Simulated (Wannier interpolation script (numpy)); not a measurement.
# Spin Hall conductivity of Os

Osmium (Os) in the hexagonal space group P6₃/mmc, with a = 2.734 Å and c = 4.320 Å. The sum runs over 108 × 108 × 54 k-points of a Wannier model, built from a PBE run with spin–orbit coupling in Quantum ESPRESSO on 6 × 6 × 3 points, with Fermi occupations at 300 K. The component σ^z_xy gives the flow along x of spin along z when the field points along y; the unit is (ħ/e) S/cm, and numbers given in ħ/2e are twice as large. Here x lies along a and z along c.

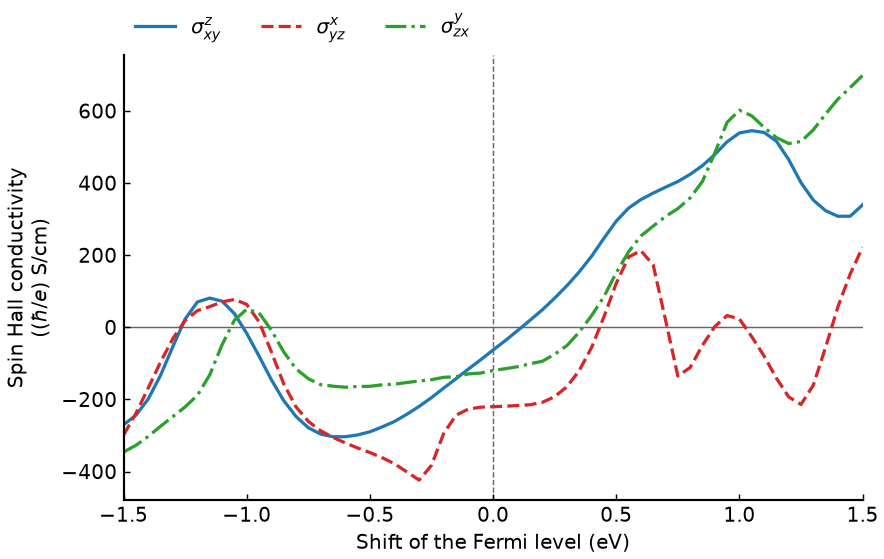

The component σ^z_xy of the neutral crystal, at zero shift, is −63 (ħ/e) S/cm. A shift by up to 0.1 eV either way takes it anywhere between −116 and −9 (ħ/e) S/cm. σ^z_xy changes sign at about −1.25, −1.00 and +0.10 eV. σ^z_xy lies farthest from zero at +1.05 eV, with 545 (ħ/e) S/cm. Other potentials or Wannier functions can move such values by a tenth or more. The other components shown are σ^x_yz = −220 and σ^y_zx = −120 (ħ/e) S/cm at the Fermi level, so the response depends on how spin and current lie to the crystal axes. The shift moves the filling alone; the bands stay those of the pure crystal. What impurities add to the effect isn't part of this sum.

Unless a measurement is named, the values are calculated.

Wall times in the study that this comes from, which may hold more runs than are used here (PBE, spin-orbit, Os, 2 atoms, cutoff 857.2 eV), on shared hosts:

| program | run | k-mesh | hardware | wall time |
| --- | --- | --- | --- | --- |
| Quantum ESPRESSO's pw.x | SCF | 9×9×5 | 4 MPI ranks of Intel Xeon Platinum 8559C (Emerald Rapids) | 22 s |
| Quantum ESPRESSO's pw.x | states at fixed density | 6×6×3 | 4 MPI ranks of Intel Xeon Platinum 8559C (Emerald Rapids) | 70 s |
| Wannier interpolation script | sums over meshes up to 108×108×54 | 6×6×3 | 4 threads of Intel Xeon Platinum 8559C (Emerald Rapids) | 63 s |

Each time is that of one step. Some steps read the files of earlier runs, which need not all be listed here.
